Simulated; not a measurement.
# YAl₃ in the zone of its parent lattice

YAl₃ (space group R3̄m, No. 166), with a = 6.202 Å and c = 20.963 Å. The primitive cell is four times as large as that of a simpler lattice with three atoms a cell, if the elements that take turns on its sites are counted as one. The map shows how much of each wave vector k of the small cell the states hold. For this picture levels are drawn 200 meV wide (full width at half height); dark means much weight. Computed with LDA (a plane-wave cutoff of 420 eV and 8 × 8 × 8 k-points). Zero is the Fermi level. Labels are those of the small cell's zone, taken as ideal.

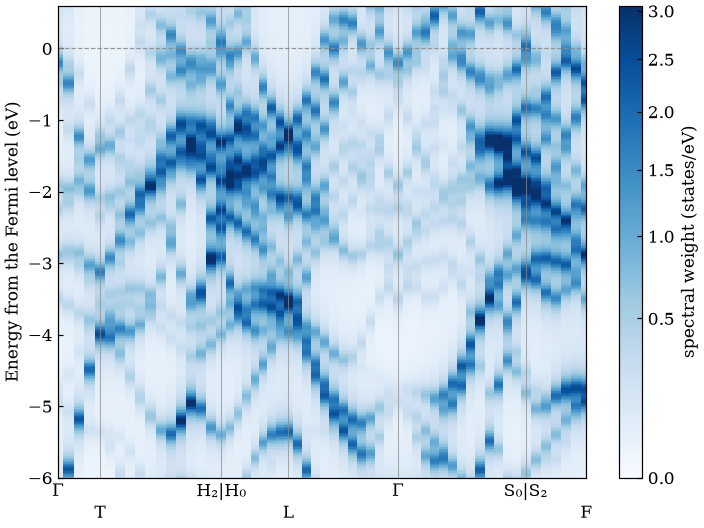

Between −5.0 eV and the Fermi level, under 1 % of the weight lies in levels that hold at least 0.8 of a state (levels at one energy counted together), and 60 % in levels under half. In this range no band of the simple lattice runs through unbroken. Deeper bands aren't counted, and may be mixed less or more.

Spin–orbit coupling is left out. Whether YAl₃ takes this structure at room conditions isn't tested here.

Measured cost: 24 s on 4 threads of Intel Xeon Platinum 8488C (Sapphire Rapids), shared host (SCF, states at listed k-points, bands and DOS, LDA, YAl3, 12 atoms, k-mesh 8×8×8, cutoff 420 eV, dense mesh 10×10×10).
